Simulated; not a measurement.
Related calculations, starting from Bi2Te2Se (layers cut from the bulk crystal).

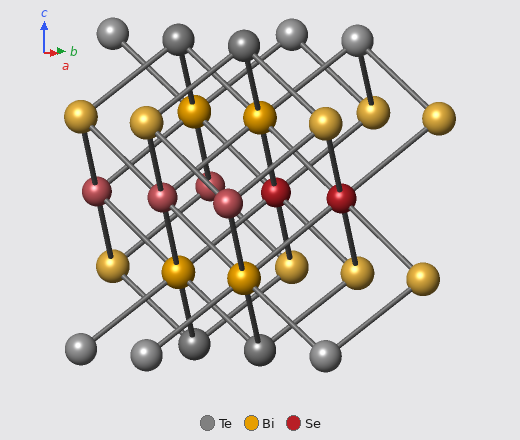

The structure (tellurium grey, bismuth orange, selenium red). 2×1×1 cells are drawn. Some periodic images of atoms are drawn too.

The cell holds 5 atoms: 2 Te, 2 Bi and 1 Se. Cell: a = 4.271 Å, b = 4.271 Å, c = 37.700 Å, α = 90.0°, β = 90.0°, γ = 120.0°. It derives from Bi2Te2Se. Vacuum lies along c.

```xyz
5
Lattice="4.2709 0.0000 0.0000 -2.1354 3.6987 0.0000 0.0000 0.0000 37.7000" Properties=species:S:1:pos:R:3
Te    0.0000    1.6244   15.2166
Bi    2.1354    0.3915   16.9996
Se    2.1354    2.8573   18.8500
Bi    0.0000    1.6244   20.7004
Te    2.1354    0.3915   22.4834
```

The structure was relaxed with PBE-D3(BJ). The runs that relaxed it are not among those shown. Spin-orbit coupling is left out unless a run names it.

G0W0 on PBE, 6×6×1 mesh, PAW set soft_1 files, bands and screening cutoff raised together. Program: an electronic-structure code.

| run | 1000 / bands | G0W0 gap (eV) |
| --- | --- | --- |
| 1340 bands, 97.5 eV | 0.7463 | 1.594 |
| 747 bands, 65 eV | 1.339 | 1.562 |
| 155 bands, 19.5 eV | 6.452 | 1.454 |

Q: Fit the values against 1000 / bands by a straight line and predict the withheld run, 368 bands, 39 eV (1000 / bands = 2.717). How good is the prediction?

Least squares: the means are x = 2.846 and y = 1.537 eV; Σ(x − x̄)(y − ȳ) = -0.4567 and Σ(x − x̄)² = 19.68, so the slope is -0.02321.

G0W0: 1.603 −0.0232 x eV, with an r.m.s. residual of 0.007 eV. It predicts 1.540 eV; the run gave 1.490 eV, a miss of −0.050 eV, 36 % of the range of the series. The form is too simple for this series.

With all rows in place the slope between neighbours lies between -0.05372 and -0.009651, so the series is no line and its intercept is not to be trusted; the two rows nearest to it give 1.634 eV.

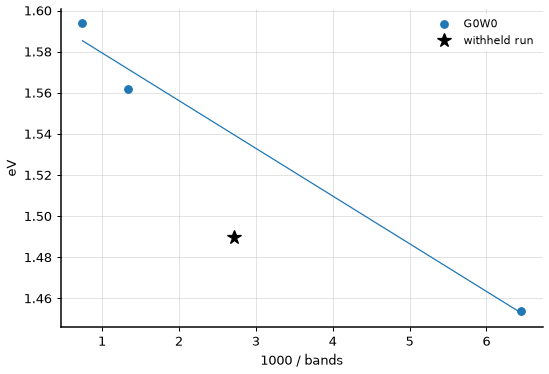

The fit and the withheld run.

Limits: not at the basis limit; coarse mesh for a sheet; no spin-orbit coupling.

[Paths, hosts, dates, memory and timing lines, banners, echoed tables and standing remarks are left out of the program output.]

Measured cost of this study's runs, whether or not they are used above (G0W0, PBE, Bi2Te2Se, 5 atoms, k-mesh 6×6×1, cutoff 420 eV, contour deformation), all on 4 threads of Intel Xeon 6975P-C (Granite Rapids), shared host:

| empty bands | screening cutoff | wall time |
| --- | --- | --- |
| 708 | 65 eV | 5.5 min |
| 116 | 19.5 eV | 42 s |
| 329 | 39 eV | 93 s |
| 1301 | 97.5 eV | 22 min |

[Logs are printed without paths, hosts, clocks, repeated set-up lines and the standing remarks that a program may print on its own settings, such as how far it seeks lower states.]

[Runs of the session that timed out or met a known fault of the program may be left out.]

[Cells called generated may have been cut or substituted from an entry of the Crystallography Open Database or the Materials Project.]

[Hosts, paths, dates, database ids (printed as entryN), source tags and the programs' standing remarks are cut or masked in the printed files.]
